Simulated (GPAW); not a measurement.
# Near-edge structure at the Be K edge of BePd (Pm-3m), part 2 of 3

What does one-electron theory with a core hole give for the Be K edge of BePd (Pm-3m)?

GPAW 26.7.0; X-ray absorption from dipole matrix elements to empty bands, plane-wave PAW LDA.

So far. Step 2 (Ground state of the crystal): The mesh shows no gap, so the system is treated as a metal and the core electron is put at the Fermi level (neutral cell). Step 3 (Spectrum without a core hole, Be atom 2): Main maxima below 24 eV (height): 0.3 eV (0.73), 2.1 eV (0.87), 6.3 eV (2.03), 8.0 eV (3.05) and 16.0 eV (0.99). A K edge sees empty p states on the absorber.

## Step 5: Spectrum with XCH, Be atom 2

The holes are 6.9 Å apart. In GPAW the data set carries the hole's charge, so charge=0 means a charged cell and charge=-1 a neutral one. The excited electron is kept in the cell, where it fills the lowest empty states and screens the hole. After the field has converged, empty bands are computed with the density fixed and the dipole matrix elements are summed.

The input, xas.py:

```python
import numpy as np
from ase import Atoms
from ase.parallel import parprint, paropen
from gpaw import GPAW, PW, FermiDirac, Mixer, MixerDif, setup_paths
from gpaw.test import gen
setup_paths.insert(0, '.')
gen('Be', name='fch1s', xcname='LDA', corehole=(1, 0, 1), write_xml=True)
from gpaw.mpi import world
world.barrier()

atoms = Atoms('Pd12Be12',
    cell=[[-5.626, 2.813, -2.813],
     [2.813, -5.626, -2.813],
     [-2.813, -5.626, 2.813]],
    scaled_positions=[[0.66666667, 0.70833333, 0.875],
     [0.66666667, 0.95833333, 0.125],
     [0, 0.875, 0.375],
     [0.33333333, 0.04166667, 0.875],
     [0.66666667, 0.20833333, 0.375],
     [0, 0.375, 0.875],
     [0.33333333, 0.79166667, 0.625],
     [0, 0.125, 0.625],
     [0.33333333, 0.29166667, 0.125],
     [0.66666667, 0.45833333, 0.625],
     [0, 0.625, 0.125],
     [0.33333333, 0.54166667, 0.375],
     [0, 0, 0],
     [0, 0.25, 0.25],
     [0.33333333, 0.16666667, 0.5],
     [0.66666667, 0.33333333, 0],
     [0, 0.5, 0.5],
     [0.33333333, 0.66666667, 0],
     [0.66666667, 0.08333333, 0.75],
     [0.33333333, 0.41666667, 0.75],
     [0.66666667, 0.58333333, 0.25],
     [0, 0.75, 0.75],
     [0.33333333, 0.91666667, 0.25],
     [0.66666667, 0.83333333, 0.5]],
    pbc=True)
atoms.calc = calc = GPAW(legacy_gpaw=True, mode=PW(430, force_complex_dtype=True), xc='LDA', setups={12: 'fch1s'},
    kpts={'size': (3, 3, 3), 'gamma': True}, occupations=FermiDirac(0.1),
    charge=-1, mixer=Mixer(0.1, 5, 50), maxiter=150,
    convergence={'density': 0.0001, 'eigenstates': 1e-6}, txt='scf.txt')
energy = atoms.get_potential_energy() + calc.get_reference_energy()
ef = calc.get_fermi_level()
out = dict(energy=energy, fermi=ef, forces=atoms.get_forces().tolist())
parprint(f'all-electron energy {energy:.4f} eV, Fermi level {ef:.4f} eV')
ev = np.array([[calc.get_eigenvalues(k, s) for k in range(len(calc.get_ibz_k_points()))] for s in range(calc.get_number_of_spins())])
out['homo'], out['lumo'], out['counts'] = ev[ev < ef].max(), ev[ev > ef].min(), sorted(set((ev < ef).sum((0, 2)).tolist()))
out['filled'] = (ev[:, 0] < ef).sum(1).tolist()

from ase.units import Ha
from gpaw.xas import dipole_matrix_elements
nb = int(calc.get_number_of_electrons() / 2) + 221
top, nb = nb, nb + 8 + nb // 12
nscf = calc.fixed_density(kpts={'size': (4, 4, 3), 'gamma': True}, nbands=nb,
    convergence={'bands': top, 'eigenstates': 1e-5}, maxiter=60, txt='nscf.txt')
cell = atoms.cell.array
ops = [cell.T @ U.T @ np.linalg.inv(cell.T) for U in nscf.wfs.kd.symmetry.op_scc]
E = np.arange(-6, 34, 0.1)
fwhm = np.interp(E, [4, 25], [0.9, 3.5])
Y, X, zero, highest = 0, 0, 1e9, 1e9
for spin in range(nscf.get_number_of_spins()):
    wfs = nscf.wfs
    A = dipole_matrix_elements(wfs.setups[12])
    eps = np.zeros((wfs.kd.nibzkpts, nb))
    d = np.zeros((3, A.shape[1], wfs.kd.nibzkpts, nb), complex)
    for kpt in wfs.kpt_u:
        if kpt.s == spin and 12 in kpt.P_ani:
            eps[kpt.k] = kpt.eps_n * Ha
            d[:, :, kpt.k] = (kpt.weight * wfs.nspins / 2) ** 0.5 * np.inner(A, kpt.P_ani[12])
    world.sum(eps)
    world.sum(d)
    T = np.einsum('amkn,bmkn->abkn', d, d.conj()).real
    T = sum(np.einsum('ai,ijkn,bj->abkn', R, T, R) for R in ops) / len(ops)
    empty = eps > ef
    zero, highest = min(zero, eps[empty].min()), min(highest, eps[:, top - 1].min())
    lines = [(eps, T, empty)] if spin == 0 else lines + [(eps, T, empty)]
for eps, T, empty in lines:
    f = np.einsum('aakn->akn', T).reshape(3, -1)
    x = eps.ravel() - zero
    w = np.interp(x, E, fwhm) / 2.35482
    g = np.exp(-0.5 * ((E[:, None] - x) / w) ** 2) / (w * (2 * np.pi) ** 0.5)
    Y = Y + (f * empty.ravel()) @ g.T
    X = X + (f * ~empty.ravel()) @ g.T
out.update(E=E.round(2).tolist(), xas=Y.tolist(), xes=X.tolist(), zero=zero, valid=highest - zero, nk=len(eps), nb=nb)
for i in range(0, len(E), 10):
    parprint(f'{E[i]:7.2f}', *(f'{v:10.3e}' for v in Y[:, i]))
import json
with paropen('out.json', 'w') as f:
    json.dump(out, f)
```

Launch:

```sh
$ OMP_NUM_THREADS=1 mpirun -n 4 gpaw python xas.py
```

Numbers of over 12 decimals in the logs are rounded to 6 here.

The log of the run:

```text
Input parameters:
  charge: -1
  convergence: {density: 0.0001,
                eigenstates: 1e-06}
  kpts: {gamma: True,
         size: (3, 3, 3)}
  maxiter: 150
  mixer: {backend: pulay,
          beta: 0.1,
          method: separate,
          nmaxold: 5,
          weight: 50}
  mode: {ecut: 430.0,
         force_complex_dtype: True,
         name: pw}
  occupations: {fixmagmom: False,
                name: fermi-dirac,
                width: 0.1}
  setups: {12: fch1s}

Initialize ...

[... PAW data sets ...]

Reference energy: -1649768.467749  # eV

Spin-paired calculation

[... convergence settings ...]
Symmetries present (total): 4
  [... symmetry matrices ...]

27 k-points: 3 x 3 x 3 Monkhorst-Pack grid
10 k-points in the irreducible part of the Brillouin zone
       k-points in crystal coordinates                weights
   0:     0.00000000    0.00000000    0.00000000          1/27
   1:     0.00000000    0.00000000    0.33333333          2/27
   2:     0.33333333   -0.33333333   -0.33333333          4/27
   3:     0.33333333   -0.33333333    0.00000000          4/27
   4:     0.33333333   -0.33333333    0.33333333          4/27
   5:     0.33333333    0.00000000    0.00000000          2/27
   6:     0.33333333    0.00000000    0.33333333          4/27
   7:     0.33333333    0.33333333   -0.33333333          2/27
   8:     0.33333333    0.33333333    0.00000000          2/27
   9:     0.33333333    0.33333333    0.33333333          2/27

Wave functions: Plane wave expansion
  Cutoff energy: 430.000 eV
  Number of coefficients (min, max): 5385, 5413
  Pulay-stress correction: 0.000000 eV/Ang^3 (de/decut=0.000000)
  Using FFTW library
  Wavefunction extrapolation:
    Improved wavefunction reuse through dual PAW basis

Occupation numbers: Fermi-Dirac:
  width: 0.1000  # eV

Eigensolver
   Davidson(niter=2)

Densities:
  Coarse grid: 35*35*35 grid
  Fine grid: 70*70*70 grid
  Total Charge: 0.000000

Density mixing:
  Method: separate
  Backend: pulay
  Linear mixing parameter: 0.1
  old densities: 5
  Width of damping distribution: 1.1
  Damping of long wavelength oscillations: 50

[... Hamiltonian set-up ...]
Number of atoms: 24
Number of atomic orbitals: 192
Number of bands in calculation: 135
Number of valence electrons: 217
Bands to converge: occupied

... initialized

Initializing position-dependent things.

Density initialized from atomic densities
Creating initial wave functions:
  135 bands from LCAO basis set

             Pd     Pd    Be
           Be     Be     Be
               Pd Pd  Pd
                Be Be  Be
             Pd     Pd     Pd
                  Be Be  Be
            Pd    Pd     Pd
                Be     Be
                    Pd

Atomic positions and initial magnetic moments

Positions:
   0 Pd    -4.219500   -7.032500   -1.406500    ( 0.0000,  0.0000,  0.0000)
   1 Pd    -1.406500   -4.219500   -4.219500    ( 0.0000,  0.0000,  0.0000)
   2 Pd     1.406500   -7.032500   -1.406500    ( 0.0000,  0.0000,  0.0000)
   3 Pd    -4.219500   -4.219500    1.406500    ( 0.0000,  0.0000,  0.0000)
   4 Pd    -4.219500   -1.406500   -1.406500    ( 0.0000,  0.0000,  0.0000)
   5 Pd    -1.406500   -7.032500    1.406500    ( 0.0000,  0.0000,  0.0000)
   6 Pd    -1.406500   -7.032500   -1.406500    ( 0.0000,  0.0000,  0.0000)
[...]
21 Be    -0.000000   -8.439000    0.000000    ( 0.0000,  0.0000,  0.0000)
  22 Be     0.000000   -5.626000   -2.813000    ( 0.0000,  0.0000,  0.0000)
  23 Be    -2.813000   -5.626000   -2.813000    ( 0.0000,  0.0000,  0.0000)

Unit cell:
           periodic     x           y           z      points  spacing
  1. axis:    yes   -5.626000    2.813000   -2.813000    35     0.1705
  2. axis:    yes    2.813000   -5.626000   -2.813000    35     0.1630
  3. axis:    yes   -2.813000   -5.626000    2.813000    35     0.1856

  Lengths:   6.890415   6.890415   6.890415
  Angles:   70.528779  99.594068 120.000000

Effective grid spacing dv^(1/3) = 0.1840

iter:   1  -196.554424
iter:   2  -158.207261   -0.38  -0.94
iter:   3  -140.011035   -0.01  -1.12
iter:   4  -140.110586   -1.12  -1.75
iter:   5  -139.885778   -2.19  -1.81
iter:   6  -139.324072   -2.15  -1.84
iter:   7  -139.325273   -2.75  -2.75
iter:   8  -139.315323c  -3.60  -2.81
iter:   9  -139.315028c  -4.06  -3.04
iter:  10  -139.315101c  -4.44  -3.24
iter:  11  -139.315394c  -4.77  -3.56
iter:  12  -139.315252c  -5.37  -3.63
iter:  13  -139.315196c  -5.70  -3.74
iter:  14  -139.315159c  -6.22c -4.00c

Converged after 14 iterations.

Dipole moment: (-0.000000, 0.000000, 0.000000) |e|*Ang

Energy contributions relative to reference atoms: (reference = -1649768.467749)

Kinetic:         -7.948030
Potential:      -41.092190
External:        +0.000000
XC:             -88.395133
Entropy (-ST):   -0.342447
Local:           -1.708583
SIC:             +0.000000
--------------------------
Free energy:   -139.486383
Extrapolated:  -139.315159

Showing only first 2 kpts
 Kpt  Band  Eigenvalues  Occupancy
  0   106      8.47024    1.99998
  0   107      9.57154    1.31906
  0   108      9.72602    0.58487
  0   109      9.93040    0.10164

  1   106      8.44618    1.99999
  1   107      9.62231    1.07660
  1   108      9.65450    0.91601
[...]
Fermi level: 9.63766

No gap
No difference between direct/indirect transitions

Forces in eV/Ang:
  0 Pd   -0.28744   -0.29217   -0.28103
  1 Pd   -0.28103    0.29217   -0.28744
  2 Pd    0.30902    0.30154   -0.30902
  3 Pd    0.28103   -0.29217    0.28744
  4 Pd    0.00424    0.01530   -0.01107
  5 Pd   -0.29125    0.29056    0.29125
  6 Pd   -0.00424   -0.01530    0.01107
[...]
21 Be   -0.00597    0.03335    0.00597
 22 Be   -0.04037    0.00441   -0.01236
 23 Be    0.02429    0.00000    0.02429
Scalar-relativistic atomic LDA calculation for Be (Beryllium, Z=4)
Core hole in 1s state (1s occupation: 1.0)
300 radial gridpoints.
|------------------------------------------------|
|------------------------------------------------|
[... the atom generator's iteration count ...]

Energy contributions:
-------------------------
Kinetic:       +9.701966
XC:            -1.472815
Potential:    -18.021290
-------------------------
Total:         -9.792139

state      eigenvalue         ekin         rmax
-----------------------------------------------
1s^1.0 :    -5.492520     7.494738        0.256
2s^2.0 :    -0.657310     1.103614        1.598
2p^0.0 :    -0.520184     1.009887        1.393
-----------------------------------------------
(units: Bohr and Hartree)

Generating PAW setup
Kinetic energy of the core from tauc = 7.496378
Cutoffs:
rc(s)=1.500
rc(p)=1.500
rc(d)=1.500
rc(vbar)=1.350
rc(comp)=1.500
rc(nct)=1.500

Kinetic energy of the core states: 7.494738
Charge: 1.0
Core electrons: 1.0
Valence electrons: 2.0
Pseudo-core charge: 0.042972
Shape function alpha=4.444
Pseudo-electron charge 2.094167
state    eigenvalue         norm
--------------------------------
2s(2) :    -0.657310     1.025597
*s    :     0.342690
2p(0) :    -0.520184     0.946535
*p    :     0.479816
*d    :     0.000000
--------------------------------

Diagonalizing with gridspacing h=0.050

state   all-electron     PAW
-------------------------------
2s:      -0.657310    -0.657497
2p:      -0.520184    -0.520683
*d:                   -0.085123
*f:                   -0.016603
-------------------------------
all-electron energy -1649907.7829 eV, Fermi level 9.6377 eV
[...]
31.00  5.191e-04  5.144e-04  5.191e-04
  32.00  5.168e-04  5.165e-04  5.168e-04
  33.00  5.242e-04  5.268e-04  5.242e-04
```

The job ended after 8.3 min (4 MPI ranks of Arm Neoverse V1, shared host; peak memory 0.67 GiB).

The Be K spectrum, Be atom 2, excited-electron core hole (neutral cell) (energy from the lowest empty level; intensity scaled to a mean of 1 over the first 20 eV):

| E (eV) | intensity |
| --- | --- |
| -2.0 | 0.00 |
| -0.5 | 0.11 |
| 1.0 | 0.97 |
| 2.5 | 0.91 |
| 4.0 | 1.15 |
| 5.5 | 3.61 |
| 7.0 | 1.52 |
| 8.5 | 0.81 |
| 10.0 | 0.28 |
| 11.5 | 0.37 |
| 13.0 | 0.54 |
| 14.5 | 0.75 |
| 16.0 | 0.82 |
| 17.5 | 0.74 |
| 19.0 | 0.59 |
| 20.5 | 0.56 |
| 22.0 | 0.58 |
| 23.5 | 0.60 |
| 25.0 | 0.65 |
| 26.5 | 0.77 |
| 28.0 | 0.78 |
| 29.5 | 0.60 |
| 31.0 | 0.47 |

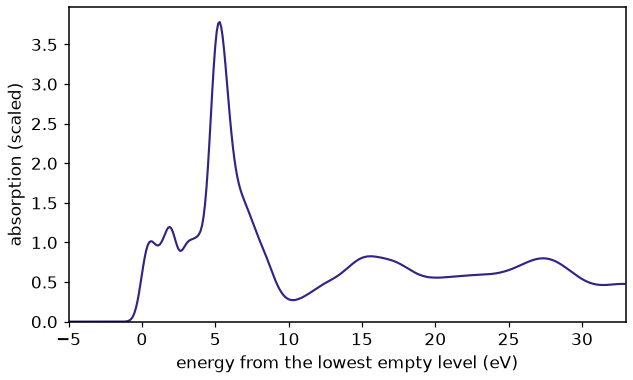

The Be K edge, Be atom 2, excited-electron core hole (neutral cell): main maxima at 1.9, 5.3 and 15.6 eV.

Main maxima below 24 eV (height): 1.9 eV (1.20), 5.3 eV (3.78) and 15.6 eV (0.83). 

The total-energy difference is 115.03 eV. One term is added: -4.44 eV, since the hole is spin-paired here and a spin-polarised one costs that much less in the free atom (computed apart). The photon energy is then 110.59 eV. The tabulated edge of the element is 111.5 eV. The functional leaves an error in such absolute values: in the free atom LDA prices this hole 1.6 eV below PBE (computed apart), and PBE is itself good to a few eV.

## Step 6: Spectrum with HCH, Be atom 2

The holes are 6.9 Å apart. The data set carries half a charge, which charge=0 leaves uncompensated but for the background. Half a hole is Slater's transition state, a compromise that weakens the attraction. After the field has converged, empty bands are computed with the density fixed and the dipole matrix elements are summed.

Changed against the first core-hole run: core hole from full to half.

xas.py, as its differences from that of step 5:

```diff
@@ -6,3 +6,3 @@
 setup_paths.insert(0, '.')
-gen('Be', name='fch1s', xcname='LDA', corehole=(1, 0, 1), write_xml=True)
+gen('Be', name='hch1s', xcname='LDA', corehole=(1, 0, 0.5), write_xml=True)
 from gpaw.mpi import world
@@ -39,5 +39,5 @@
     pbc=True)
-atoms.calc = calc = GPAW(legacy_gpaw=True, mode=PW(430, force_complex_dtype=True), xc='LDA', setups={12: 'fch1s'},
+atoms.calc = calc = GPAW(legacy_gpaw=True, mode=PW(430, force_complex_dtype=True), xc='LDA', setups={12: 'hch1s'},
     kpts={'size': (3, 3, 3), 'gamma': True}, occupations=FermiDirac(0.1),
-    charge=-1, mixer=Mixer(0.1, 5, 50), maxiter=150,
+    charge=0, mixer=Mixer(0.1, 5, 50), maxiter=150,
     convergence={'density': 0.0001, 'eigenstates': 1e-6}, txt='scf.txt')
```

The log of the run:

```text
Input parameters:
  convergence: {density: 0.0001,
                eigenstates: 1e-06}
  kpts: {gamma: True,
         size: (3, 3, 3)}
  maxiter: 150
  mixer: {backend: pulay,
          beta: 0.1,
          method: separate,
          nmaxold: 5,
          weight: 50}
  mode: {ecut: 430.0,
         force_complex_dtype: True,
         name: pw}
  occupations: {fixmagmom: False,
                name: fermi-dirac,
[...]
*p    :     0.733499
*d    :     0.000000
--------------------------------

Diagonalizing with gridspacing h=0.050

state   all-electron     PAW
-------------------------------
2s:      -0.409670    -0.409791
2p:      -0.266501    -0.266765
*d:                   -0.011631
*f:                    0.030274
-------------------------------
all-electron energy -1649974.0299 eV, Fermi level 9.5829 eV
[...]
32.00  6.569e-04  6.529e-04  6.569e-04
  33.00  6.646e-04  6.628e-04  6.646e-04
[key lines of the parts left out:]
Converged after 14 iterations.
Dipole moment: (-0.000000, 0.000000, -0.000000) |e|*Ang
Free energy:   -136.792249
Fermi level: 9.58292
```

Run time: 8.2 min. Hardware: 4 MPI ranks; peak memory 0.67 GiB.

| E (eV) | first run | this run |
| --- | --- | --- |
| -2.0 | 0.00 | 0.00 |
| -1.0 | 0.01 | 0.00 |
| 0.0 | 0.59 | 0.38 |
| 1.0 | 0.97 | 0.75 |
| 2.0 | 1.18 | 0.85 |
| 3.0 | 0.98 | 0.62 |
| 4.0 | 1.15 | 0.58 |
| 5.0 | 3.48 | 1.44 |
| 6.0 | 2.58 | 2.84 |
| 7.0 | 1.52 | 2.58 |
| 8.0 | 1.04 | 1.95 |
| 9.0 | 0.57 | 1.15 |
| 10.0 | 0.28 | 0.48 |
| 11.0 | 0.31 | 0.37 |
| 12.0 | 0.43 | 0.45 |
| 13.0 | 0.54 | 0.54 |
| 14.0 | 0.67 | 0.66 |
| 15.0 | 0.81 | 0.83 |
| 16.0 | 0.82 | 0.89 |
| 17.0 | 0.78 | 0.87 |
| 18.0 | 0.69 | 0.81 |
| 19.0 | 0.59 | 0.69 |
| 20.0 | 0.56 | 0.62 |
| 21.0 | 0.57 | 0.61 |
| 22.0 | 0.58 | 0.62 |
| 23.0 | 0.59 | 0.62 |
| 24.0 | 0.61 | 0.63 |
| 25.0 | 0.65 | 0.66 |
| 26.0 | 0.73 | 0.74 |
| 27.0 | 0.79 | 0.84 |
| 28.0 | 0.78 | 0.89 |
| 29.0 | 0.67 | 0.83 |
| 30.0 | 0.54 | 0.70 |
| 31.0 | 0.47 | 0.58 |
| 32.0 | 0.47 | 0.55 |

The scaled spectrum changes by 45 % r.m.s. A shift of +1.0 eV leaves 23 %. The highest intensity below 16 eV goes from 5.3 eV (3.78) to 6.2 eV (2.88).

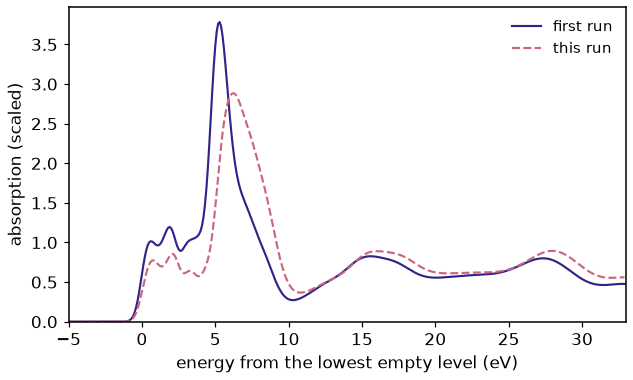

The effect of the change (core hole from full to half).

## Step 7: Reference energy of the supercell

The cutoff changes for the next run, so it gets a reference energy of its own.

The input, scf.py:

```python
import numpy as np
from ase import Atoms
from ase.parallel import parprint, paropen
from gpaw import GPAW, PW, FermiDirac, Mixer, MixerDif, setup_paths
from gpaw.test import gen
setup_paths.insert(0, '.')
gen('Be', name='nch1s', xcname='LDA', corehole=(1, 0, 0), write_xml=True)
from gpaw.mpi import world
world.barrier()

atoms = Atoms('Pd12Be12',
    cell=[[-5.626, 2.813, -2.813],
     [2.813, -5.626, -2.813],
     [-2.813, -5.626, 2.813]],
    scaled_positions=[[0.66666667, 0.70833333, 0.875],
     [0.66666667, 0.95833333, 0.125],
     [0, 0.875, 0.375],
     [0.33333333, 0.04166667, 0.875],
     [0.66666667, 0.20833333, 0.375],
     [0, 0.375, 0.875],
     [0.33333333, 0.79166667, 0.625],
     [0, 0.125, 0.625],
     [0.33333333, 0.29166667, 0.125],
     [0.66666667, 0.45833333, 0.625],
     [0, 0.625, 0.125],
     [0.33333333, 0.54166667, 0.375],
     [0, 0, 0],
     [0, 0.25, 0.25],
     [0.33333333, 0.16666667, 0.5],
     [0.66666667, 0.33333333, 0],
     [0, 0.5, 0.5],
     [0.33333333, 0.66666667, 0],
     [0.66666667, 0.08333333, 0.75],
     [0.33333333, 0.41666667, 0.75],
     [0.66666667, 0.58333333, 0.25],
     [0, 0.75, 0.75],
     [0.33333333, 0.91666667, 0.25],
     [0.66666667, 0.83333333, 0.5]],
    pbc=True)
atoms.calc = calc = GPAW(legacy_gpaw=True, mode=PW(300, force_complex_dtype=True), xc='LDA', setups={12: 'nch1s'},
    kpts={'size': (3, 3, 3), 'gamma': True}, occupations=FermiDirac(0.1),
    charge=0, mixer=Mixer(0.1, 5, 50), maxiter=150,
    convergence={'density': 0.0001, 'eigenstates': 1e-6}, txt='scf.txt')
energy = atoms.get_potential_energy() + calc.get_reference_energy()
ef = calc.get_fermi_level()
out = dict(energy=energy, fermi=ef, forces=atoms.get_forces().tolist())
parprint(f'all-electron energy {energy:.4f} eV, Fermi level {ef:.4f} eV')
ev = np.array([[calc.get_eigenvalues(k, s) for k in range(len(calc.get_ibz_k_points()))] for s in range(calc.get_number_of_spins())])
out['homo'], out['lumo'], out['counts'] = ev[ev < ef].max(), ev[ev > ef].min(), sorted(set((ev < ef).sum((0, 2)).tolist()))
out['filled'] = (ev[:, 0] < ef).sum(1).tolist()
import json
with paropen('out.json', 'w') as f:
    json.dump(out, f)
```

Launch:

```sh
$ OMP_NUM_THREADS=1 mpirun -n 4 gpaw python scf.py
```

The log of the run:

```text
Input parameters:
  convergence: {density: 0.0001,
                eigenstates: 1e-06}
  kpts: {gamma: True,
         size: (3, 3, 3)}
  maxiter: 150
  mixer: {backend: pulay,
          beta: 0.1,
          method: separate,
          nmaxold: 5,
          weight: 50}
  mode: {ecut: 300.0,
         force_complex_dtype: True,
         name: pw}
  occupations: {fixmagmom: False,
                name: fermi-dirac,
[...]
2s(2) :    -0.205785     0.998227
*s    :     0.794215
2p(0) :    -0.077135     0.989984
*p    :     0.922865
*d    :     0.000000
--------------------------------

Diagonalizing with gridspacing h=0.050

state   all-electron     PAW
-------------------------------
2s:      -0.205785    -0.205855
2p:      -0.077135    -0.077225
*d:                    0.040062
*f:                    0.071942
-------------------------------
all-electron energy -1650019.7158 eV, Fermi level 9.6147 eV
[key lines of the parts left out:]
Converged after 14 iterations.
Dipole moment: (-0.000000, 0.000000, 0.000000) |e|*Ang
Free energy:   -124.693972
Fermi level: 9.61466
```

Elapsed: 52 s, on 4 MPI ranks; peak memory 0.27 GiB.

Reference energy: -1650019.716 eV with the cores included.

[end of part 2 of 3]

[Banner, clock and machine lines of the logs are left out without a mark of their own.]

[Logs are printed without paths, hosts, clocks, repeated set-up lines and the standing remarks that a program may print on its own settings, such as how far it seeks lower states.]

[Hosts, paths, dates, database ids (printed as entryN), source tags and the programs' standing remarks are cut or masked in the printed files.]

[Lists of maxima count a maximum above −3 eV only where it reaches 4 % of the highest in the window and stands out from its surroundings by 2 % of it (1.5 % where it reaches 55 %); shoulders and weaker maxima are passed over, and of the rest the first, up to two pre-edge ones and the few strongest are named.]
